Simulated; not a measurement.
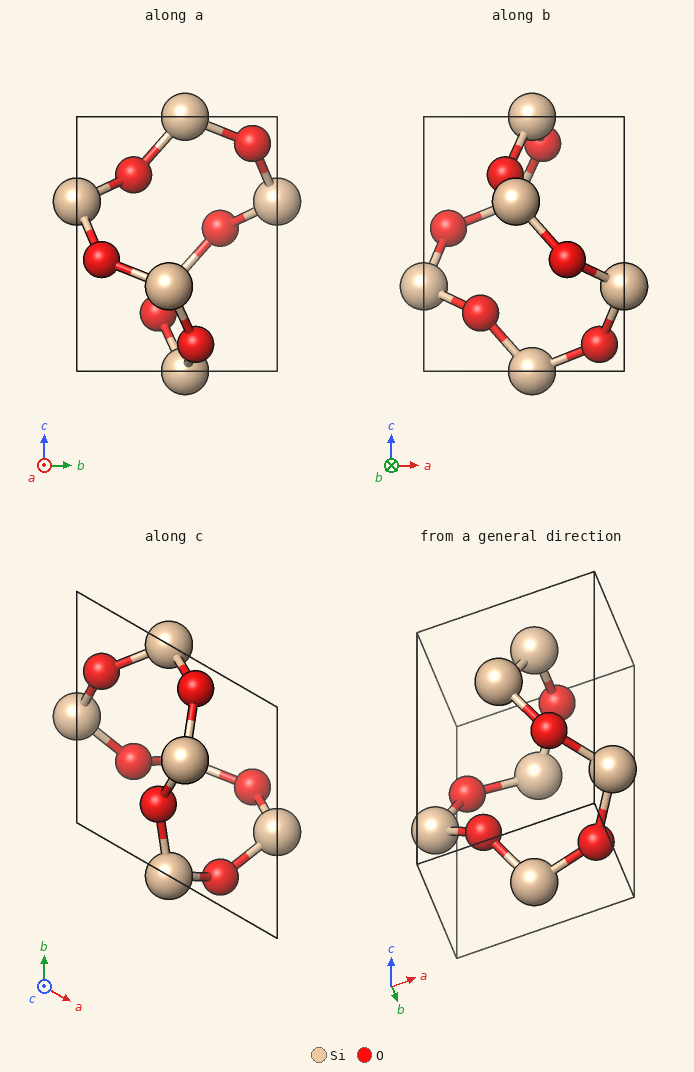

Shown here is a ball-and-stick view of the crystal, taken along the a axis, along the b axis, along the c axis and from a general direction. The wireframe shows the conventional unit cell.

Cell: a = 4.850 Å, b = 4.850 Å, c = 5.335 Å, α = 90.00°, β = 90.00°, γ = 120.00°.

Treated as bonds: O–Si up to 2.05 Å (cut-off distances).

**Work out the formula from the picture.**

SiO2. The cell holds 3 Si, 6 O, counting shared atoms by their share.

**Identify the space group.**

P3_221 (No. 154), with Si on 3a and O on 6c.

**How many neighbours does O have, and of what kind?**

Two Si in a bent arrangement at about 1.6 Å.

**What kind of network do the bonds form?**

The bonds build a three-dimensional framework.

Its origin is a measured structure from the Crystallography Open Database. The cell was then strained or its atoms displaced on purpose. The atoms were relaxed in a fixed cell with DFT, PBE, plane-wave PAW, scalar-relativistic, frozen cores.

At this level of theory the cell isn't at rest (compressed, at 4 GPa), so its distances can differ from those at equilibrium, the more so the softer the solid.

The run behind this (9 atoms in its input) took 5.7 s of wall time on 4 threads of AMD EPYC 9R45 (Zen 5), with a peak memory of 0.52 GiB. Launch command: `dft run input.yaml --threads 4 --pin off --max-ram 8192MiB --backend cpu --events-out ev --progress --plain --runs-dir out`. The host was shared, and the program was a development build.
